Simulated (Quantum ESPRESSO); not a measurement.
# Bands by layer and vacuum level of the (001) face of hcp Ru (4-atom slab), part 2 of 3

Aim: the bands that angle-resolved photoemission would see on the (001) face of hcp Ru (4-atom slab), and the vacuum level.

What experiments report for this system:
- Band energy, upward dispersing band B around Gamma relative to Fermi level: -6 eV (ARPES, 40 eV photons; clean single-crystal surface; 300 K; Rounded band position; surface has residual carbon contamination). “Electronic band structure of ultimately thin silicon oxide on Ru(0001)”, 2019, arxiv:1902.04514.
- Core-level shift, Ru 3d5/2 second-layer atoms (RuS2) relative to bulk: 120 meV (high-resolution XPS; clean Ru(0001) single crystal; 300 K). “Photoemission Investigation of Oxygen Intercalated Epitaxial Graphene on Ru(0001)”, 2018, arxiv:1802.00075.
- Core-level shift, Ru 3d5/2 SCLS, clean surface, second layer S2 against bulk, fit strategy (ii): 127 meV (high-resolution synchrotron XPS; clean single crystal in UHV, below 130 K). “Surface Core Level Shifts of Clean and Oxygen Covered Ru(0001)”, 2001, arxiv:cond-mat/0102350.

Quantum ESPRESSO 7.5; DFT, PBEsol, plane waves, ultrasoft GBRV pseudopotentials, scalar-relativistic.

So far: The structure; Relaxing the atoms.

### Step 3. Self-consistent run

The self-consistent run comes first.

Input file scf.in:

```
&control
  calculation = 'scf'
  prefix = 'pes'
  outdir = './tmp'
  pseudo_dir = './pp'
  tprnfor = .true.
/
&system
  ibrav = 0
  nat = 4
  ntyp = 1
  ecutwfc = 40.0
  ecutrho = 200.0
  occupations = 'smearing'
  nbnd = 40
  smearing = 'fd'
  degauss = 0.00367
/
&electrons
  conv_thr = 2.4e-08
  mixing_beta = 0.3
  electron_maxstep = 120
  mixing_mode = 'local-TF'
/
ATOMIC_SPECIES
Ru 101.0700 ru_pbesol_v1.2.uspp.F.UPF
CELL_PARAMETERS angstrom
 2.706000040 0.000000000 0.000000000
 1.353000020 2.343463690 0.000000000
 0.000000000 0.000000000 20.421338060
ATOMIC_POSITIONS crystal
Ru 0.000000000 0.000000000 0.652552010
Ru 0.666666670 0.666666670 0.552407090
Ru 0.000000000 0.000000000 0.447592910
Ru 0.666666670 0.666666670 0.347447990
K_POINTS automatic
18 18 1 0 0 0
```

Command:

```sh
$ OMP_NUM_THREADS=1 mpirun -n 4 pw.x -nk 4 -in scf.in > scf.out
```

Log:

```text
[banner, memory and clock lines left out]
Program PWSCF v.7.5 starts

          URL

     Message from routine setup:
     using ibrav=0 with symmetry is DISCOURAGED, use correct ibrav instead

     G-vector sticks info

     bravais-lattice index     =            0
     lattice parameter (alat)  =       5.1136  a.u.
     unit-cell volume          =     873.9102 (a.u.)^3
     number of atoms/cell      =            4
     number of atomic types    =            1
     number of electrons       =        64.00
     number of Kohn-Sham states=           40
     kinetic-energy cutoff     =      40.0000  Ry
     charge density cutoff     =     200.0000  Ry
     scf convergence threshold =      2.4E-08
     mixing beta               =       0.3000
     number of iterations used =            8  local-TF  mixing
     Exchange-correlation= SLA  PW   PSX  PSC
                           (   1   4  10   8   0   0   0)

     celldm(1)=   5.113599  celldm(2)=   0.000000  celldm(3)=   0.000000
     celldm(4)=   0.000000  celldm(5)=   0.000000  celldm(6)=   0.000000

     crystal axes: (cart. coord. in units of alat)
               a(1) = (   1.000000   0.000000   0.000000 )
               a(2) = (   0.500000   0.866025   0.000000 )
               a(3) = (   0.000000   0.000000   7.546688 )

     reciprocal axes: (cart. coord. in units 2 pi/alat)
               b(1) = (  1.000000 -0.577351  0.000000 )
               b(2) = (  0.000000  1.154701  0.000000 )
               b(3) = (  0.000000  0.000000  0.132508 )

     PseudoPot. # 1 for Ru read from file:
     ./pp/ru_pbesol_v1.2.uspp.F.UPF
     Pseudo is Ultrasoft + core correction, Zval = 16.0
     Generated by new atomic code, or converted to UPF format
     Using radial grid of  967 points,  6 beta functions with:
                l(1) =   0
                l(2) =   0
                l(3) =   1
                l(4) =   1
                l(5) =   2
                l(6) =   2
     Q(r) pseudized with  8 coefficients,  rinner =    1.300   1.300   1.300
                                                       1.300   1.300

     atomic species   valence    mass     pseudopotential
     Ru               16.00   101.07000     Ru( 1.00)

     12 Sym. Ops., with inversion, found ( 6 have fractional translation)

   Cartesian axes

     site n.     atom                  positions (alat units)
         1        Ru     tau(   1) = (   0.0000000   0.0000000   4.9246064  )
         2        Ru     tau(   2) = (   1.0000000   0.5773500   4.1688440  )
         3        Ru     tau(   3) = (   0.0000000   0.0000000   3.3778440  )
         4        Ru     tau(   4) = (   1.0000000   0.5773500   2.6220816  )

     number of k points=    37  Fermi-Dirac smearing, width (Ry)=  0.0037
                       cart. coord. in units 2pi/alat
        k(    1) = (   0.0000000   0.0000000   0.0000000), wk =   0.0061728
        k(    2) = (   0.0000000   0.0641501   0.0000000), wk =   0.0370370
        k(    3) = (   0.0000000   0.1283001   0.0000000), wk =   0.0370370
        k(    4) = (   0.0000000   0.1924502   0.0000000), wk =   0.0370370
        k(    5) = (   0.0000000   0.2566002   0.0000000), wk =   0.0370370
        k(    6) = (   0.0000000   0.3207503   0.0000000), wk =   0.0370370
        k(    7) = (   0.0000000   0.3849004   0.0000000), wk =   0.0370370
        k(    8) = (   0.0000000   0.4490504   0.0000000), wk =   0.0370370
        k(    9) = (   0.0000000   0.5132005   0.0000000), wk =   0.0370370
        k(   10) = (   0.0000000  -0.5773505   0.0000000), wk =   0.0185185
        k(   11) = (   0.0555556   0.0962251   0.0000000), wk =   0.0370370
        k(   12) = (   0.0555556   0.1603751   0.0000000), wk =   0.0740741
        k(   13) = (   0.0555556   0.2245252   0.0000000), wk =   0.0740741
        k(   14) = (   0.0555556   0.2886753   0.0000000), wk =   0.0740741
        k(   15) = (   0.0555556   0.3528253   0.0000000), wk =   0.0740741
        k(   16) = (   0.0555556   0.4169754   0.0000000), wk =   0.0740741
[...]
k(   30) = (   0.1666667  -0.6094256   0.0000000), wk =   0.0740741
        k(   31) = (   0.2222222   0.3849004   0.0000000), wk =   0.0370370
        k(   32) = (   0.2222222  -0.7056507   0.0000000), wk =   0.0740741
        k(   33) = (   0.2222222  -0.6415006   0.0000000), wk =   0.0740741
        k(   34) = (   0.2222222  -0.5773505   0.0000000), wk =   0.0370370
        k(   35) = (   0.2777778  -0.6735756   0.0000000), wk =   0.0370370
        k(   36) = (   0.2777778  -0.6094256   0.0000000), wk =   0.0740741
        k(   37) = (   0.3333333  -0.5773505   0.0000000), wk =   0.0123457

     Dense  grid:    41837 G-vectors     FFT dimensions: (  24,  24, 180)

     Smooth grid:    29957 G-vectors     FFT dimensions: (  24,  24, 160)

     Initial potential from superposition of free atoms

     starting charge      59.9999, renormalised to      64.0000

     negative rho (up, down):  3.131E-01 0.000E+00
     Starting wfcs are   52 randomized atomic wfcs

     per-process dynamical memory:    59.2 Mb

     Self-consistent Calculation

     iteration #  1     ecut=    40.00 Ry     beta= 0.30
     Davidson diagonalization with overlap
     ethr =  1.00E-02,  avg # of iterations =  4.5

     negative rho (up, down):  3.076E-01 0.000E+00

     total energy              =    -777.68929789 Ry
     estimated scf accuracy    <       7.38064706 Ry

     iteration #  2     ecut=    40.00 Ry     beta= 0.30
     Davidson diagonalization with overlap
     ethr =  1.00E-02,  avg # of iterations =  1.0

     negative rho (up, down):  3.119E-01 0.000E+00

     total energy              =    -776.14139404 Ry
     estimated scf accuracy    <       3.50101790 Ry

     iteration #  3     ecut=    40.00 Ry     beta= 0.30
     Davidson diagonalization with overlap
     ethr =  5.47E-03,  avg # of iterations =  2.1

     negative rho (up, down):  3.155E-01 0.000E+00

     total energy              =    -776.80860647 Ry
     estimated scf accuracy    <       0.03285590 Ry

     iteration #  4     ecut=    40.00 Ry     beta= 0.30
     Davidson diagonalization with overlap
     ethr =  5.13E-05,  avg # of iterations =  6.2

     negative rho (up, down):  3.212E-01 0.000E+00

     total energy              =    -776.81168235 Ry
     estimated scf accuracy    <       0.01029210 Ry

     iteration #  5     ecut=    40.00 Ry     beta= 0.30
     Davidson diagonalization with overlap
     ethr =  1.61E-05,  avg # of iterations =  2.2

     negative rho (up, down):  3.291E-01 0.000E+00

     total energy              =    -776.81035459 Ry
[...]
Davidson diagonalization with overlap
     ethr =  1.13E-06,  avg # of iterations =  3.4

     negative rho (up, down):  3.037E-01 0.000E+00

     total energy              =    -776.80974314 Ry
     estimated scf accuracy    <       0.00007379 Ry

     iteration # 11     ecut=    40.00 Ry     beta= 0.30
     Davidson diagonalization with overlap
     ethr =  1.15E-07,  avg # of iterations =  2.2

     negative rho (up, down):  3.040E-01 0.000E+00

     total energy              =    -776.80976441 Ry
     estimated scf accuracy    <       0.00000728 Ry

     iteration # 12     ecut=    40.00 Ry     beta= 0.30
     Davidson diagonalization with overlap
     ethr =  1.14E-08,  avg # of iterations =  2.2

     negative rho (up, down):  3.040E-01 0.000E+00

     total energy              =    -776.80976317 Ry
     estimated scf accuracy    <       0.00000256 Ry

     iteration # 13     ecut=    40.00 Ry     beta= 0.30
     Davidson diagonalization with overlap
     ethr =  4.00E-09,  avg # of iterations =  1.8

     negative rho (up, down):  3.040E-01 0.000E+00

     total energy              =    -776.80976254 Ry
     estimated scf accuracy    <       0.00000050 Ry

     iteration # 14     ecut=    40.00 Ry     beta= 0.30
     Davidson diagonalization with overlap
     ethr =  7.82E-10,  avg # of iterations =  2.2

     negative rho (up, down):  3.039E-01 0.000E+00

     total energy              =    -776.80976227 Ry
     estimated scf accuracy    <       0.00000045 Ry

     iteration # 15     ecut=    40.00 Ry     beta= 0.30
     Davidson diagonalization with overlap
     ethr =  7.00E-10,  avg # of iterations =  2.0

     negative rho (up, down):  3.039E-01 0.000E+00

     End of self-consistent calculation

          k = 0.0000 0.0000 0.0000 (  3713 PWs)   bands (ev):

   -66.2208 -66.1210 -65.7266 -65.7235 -36.6501 -36.2252 -35.7917 -35.7917
   -35.7078 -35.7078 -35.6204 -35.4693 -35.3173 -35.3173 -35.3154 -35.3154
    -0.6816   0.5251   0.8972   1.2207   4.0230   4.0230   4.1715   4.1715
     4.4584   4.5438   4.7532   4.7532   4.8523   4.8523   5.2306   6.0902
     6.0902   7.1073   7.1073   7.1324   8.0548   8.0548   8.2306   8.2306

          k = 0.0000 0.0642 0.0000 (  3695 PWs)   bands (ev):

   -66.2167 -66.1181 -65.7237 -65.7207 -36.6416 -36.2256 -35.8108 -35.7987
   -35.7499 -35.7126 -35.6009 -35.4757 -35.3375 -35.3350 -35.3223 -35.3202
    -0.5699   0.6296   0.9925   1.3297   3.8929   4.0724   4.1020   4.2438
     4.2596   4.5114   4.7683   4.8193   4.8482   4.9240   5.2844   6.0353
     6.0670   6.8491   7.0814   7.0981   7.4440   8.0552   8.2649   8.4358

          k = 0.0000 0.1283 0.0000 (  3685 PWs)   bands (ev):

   -66.2047 -66.1098 -65.7153 -65.7127 -36.6171 -36.2302 -35.8652 -35.8367
   -35.8185 -35.7266 -35.5768 -35.4985 -35.4002 -35.3810 -35.3367 -35.3342
    -0.2506   0.9189   1.2518   1.6357   3.5790   3.8320   3.8804   4.3268
     4.3847   4.4393   4.5931   4.9757   4.9812   5.1444   5.2998   5.8185
     6.0545   6.3957   6.7658   7.0220   7.5130   8.0529   8.3515   9.1099

          k = 0.0000 0.1925 0.0000 (  3705 PWs)   bands (ev):

   -66.1861 -66.0974 -65.7025 -65.7004 -36.5796 -36.2490 -35.9629 -35.9230
[...]
k = 0.0000 0.2566 0.0000 (  3723 PWs)   bands (ev):

[...]
k = 0.0000 0.3208 0.0000 (  3737 PWs)   bands (ev):

[...]
k = 0.0000 0.3849 0.0000 (  3755 PWs)   bands (ev):

[...]
k = 0.0000 0.4491 0.0000 (  3753 PWs)   bands (ev):

[...]
k = 0.0000 0.5132 0.0000 (  3747 PWs)   bands (ev):

[...]
k = 0.0000-0.5774 0.0000 (  3762 PWs)   bands (ev):

[...]
k = 0.0556 0.0962 0.0000 (  3691 PWs)   bands (ev):

[...]
k = 0.0556 0.1604 0.0000 (  3685 PWs)   bands (ev):

[...]
k = 0.0556 0.2245 0.0000 (  3714 PWs)   bands (ev):

[...]
k = 0.0556 0.2887 0.0000 (  3722 PWs)   bands (ev):

[...]
k = 0.0556 0.3528 0.0000 (  3748 PWs)   bands (ev):

[...]
k = 0.0556 0.4170 0.0000 (  3749 PWs)   bands (ev):

[...]
k = 0.0556 0.4811 0.0000 (  3759 PWs)   bands (ev):

[...]
k = 0.0556-0.6094 0.0000 (  3744 PWs)   bands (ev):

[...]
k = 0.1111 0.1925 0.0000 (  3707 PWs)   bands (ev):

[...]
k = 0.1111 0.2566 0.0000 (  3716 PWs)   bands (ev):

[...]
k = 0.1111 0.3208 0.0000 (  3734 PWs)   bands (ev):

[...]
k = 0.1111 0.3849 0.0000 (  3753 PWs)   bands (ev):

[...]
k = 0.1111 0.4491 0.0000 (  3753 PWs)   bands (ev):

[...]
k = 0.1111-0.6415 0.0000 (  3751 PWs)   bands (ev):

[...]
k = 0.1111-0.5774 0.0000 (  3742 PWs)   bands (ev):

[...]
k = 0.1667 0.2887 0.0000 (  3717 PWs)   bands (ev):

[...]
k = 0.1667 0.3528 0.0000 (  3733 PWs)   bands (ev):

[...]
k = 0.1667 0.4170 0.0000 (  3737 PWs)   bands (ev):

[...]
k = 0.1667-0.6736 0.0000 (  3748 PWs)   bands (ev):

[...]
k = 0.1667-0.6094 0.0000 (  3743 PWs)   bands (ev):

[...]
k = 0.2222 0.3849 0.0000 (  3743 PWs)   bands (ev):

[...]
k = 0.2222-0.7057 0.0000 (  3741 PWs)   bands (ev):

[...]
k = 0.2222-0.6415 0.0000 (  3737 PWs)   bands (ev):

[...]
k = 0.2222-0.5774 0.0000 (  3741 PWs)   bands (ev):

[...]
k = 0.2778-0.6736 0.0000 (  3727 PWs)   bands (ev):

[...]
k = 0.2778-0.6094 0.0000 (  3726 PWs)   bands (ev):

[...]
1.4729   2.0270   2.2907   2.5661   2.6661   2.9247   3.3043   4.0049
     4.1162   4.6656   4.7716   5.0519   5.1248   5.7458   6.4857   7.6328
     7.6552   7.9217   8.1898   8.4154  13.2338  14.1414  14.5022  14.8272

          k = 0.3333-0.5774 0.0000 (  3723 PWs)   bands (ev):

   -66.0386 -66.0386 -65.6183 -65.6183 -36.4443 -36.4443 -36.3816 -36.2127
   -36.1464 -36.1464 -35.8119 -35.7970 -35.7034 -35.7034 -35.5641 -35.5641
     1.4993   2.2948   2.2948   2.4370   2.9558   2.9558   2.9997   4.2193
     4.2193   4.6704   4.8122   4.8122   4.8679   5.8096   6.4849   7.6950
     7.6950   7.8569   8.1796   8.1796  14.4496  14.4497  14.5020  15.3726

     the Fermi energy is     7.0016 ev

!    total energy              =    -776.80976231 Ry
     estimated scf accuracy    <       0.00000002 Ry
     smearing contrib. (-TS)   =      -0.00314269 Ry
     internal energy E=F+TS    =    -776.80661963 Ry

     The total energy is F=E-TS. E is the sum of the following terms:
     one-electron contribution =   -5386.27067090 Ry
     hartree contribution      =    2701.33582287 Ry
     xc contribution           =    -102.88690296 Ry
     ewald contribution        =    2011.01513136 Ry

     convergence has been achieved in  15 iterations

     negative rho (up, down):  3.039E-01 0.000E+00

     Forces acting on atoms (cartesian axes, Ry/au):

     atom    1 type  1   force =     0.00000000    0.00000000   -0.00142368
     atom    2 type  1   force =    -0.00000000    0.00000000   -0.00411734
     atom    3 type  1   force =     0.00000000   -0.00000000    0.00411734
     atom    4 type  1   force =     0.00000000    0.00000000    0.00142368

     Total force =     0.006161     Total SCF correction =     0.000884
     SCF correction compared to forces is large: reduce conv_thr to get better values

     XML data file, charge density, pseudopotentials, collected wavefunctions

                                        0.00s GPU  (     606 calls)
```

It took 32 s on 4 MPI ranks of Intel Xeon Platinum 8488C (Sapphire Rapids), shared host.

This step gave:

* free energy: -10569.0352 eV
* Fermi energy: 7.002 eV

### Step 4. Planar potential and vacuum level

pp.x writes the bare plus Hartree potential and average.x takes its planar mean, whose flat part in the vacuum is the vacuum level.

Input file pp.in:

```
&inputpp
  prefix = 'pes'
  outdir = './tmp'
  filplot = 'v.dat'
  plot_num = 11
/
```

Input file average.in:

```
1
v.dat
1.0
400
3
3.779
```

Command:

```sh
$ OMP_NUM_THREADS=1 pp.x -in pp.in > pp.out
$ OMP_NUM_THREADS=1 average.x < average.in > average.out
```

Log:

```text
[banner, memory and clock lines left out]
Program POST-PROC v.7.5 starts

          URL

     ./tmp/pes.save/

     IMPORTANT: XC functional enforced from input :
     Exchange-correlation= PBESOL
                           (   1   4  10   8   0   0   0)
     Any further DFT definition will be discarded
     Please, verify this is what you really want

     G-vector sticks info

     negative rho (up, down):  3.039E-01 0.000E+00

     Calling punch_plot, plot_num =  11
     Writing data to file  v.dat
     Message from routine chdens:
     namelist plot not found or invalid, exiting
```

It took 3 s on 1 MPI rank.

This step gave:

```yaml
work_function_upper_face: 5.146 eV
work_function_lower_face: 5.146 eV
```

The planar mean, electrostatic potential oscillates, so the rows of the table below give means over windows of 2 Å about each position, cut where the curve ends. Its maxima inside the range that stand out by 2 % of the span (Å: eV): 8.1: -2.69, 10.2: -1.89, 12.3: -2.69. Its minima: 7.1: -48.6, 9.1: -48.9, 11.3: -48.9, 13.3: -48.6.

From the Fermi level. Table of planar mean, electrostatic potential by z; means over each step:

```tsv
z (Å)	planar mean, electrostatic potential (eV)
0	5.15
2	5.15
4	5.08
6	-6.18
8	-20.4
10	-18.7
12	-20.8
14	-16.3
16	4.97
18	5.14
20	5.15
```

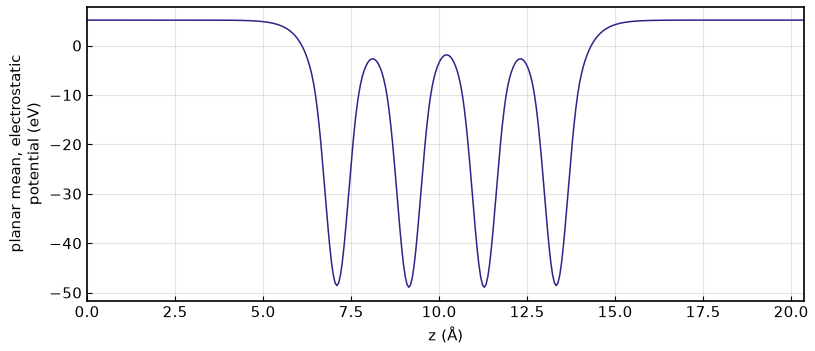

Planar mean, electrostatic potential, plotted against z.

[end of part 2 of 3]

[Logs are printed without paths, hosts, clocks, repeated set-up lines and the standing remarks that a program may print on its own settings, such as how far it seeks lower states.]

[Hosts, paths, dates, database ids (printed as entryN), source tags and the programs' standing remarks are cut or masked in the printed files.]

[Maps of the electrostatic potential energy from the unnamed code leave out the sawtooth potential of an applied field or a dipole correction, so their vacuum need not be flat; work functions include it.]
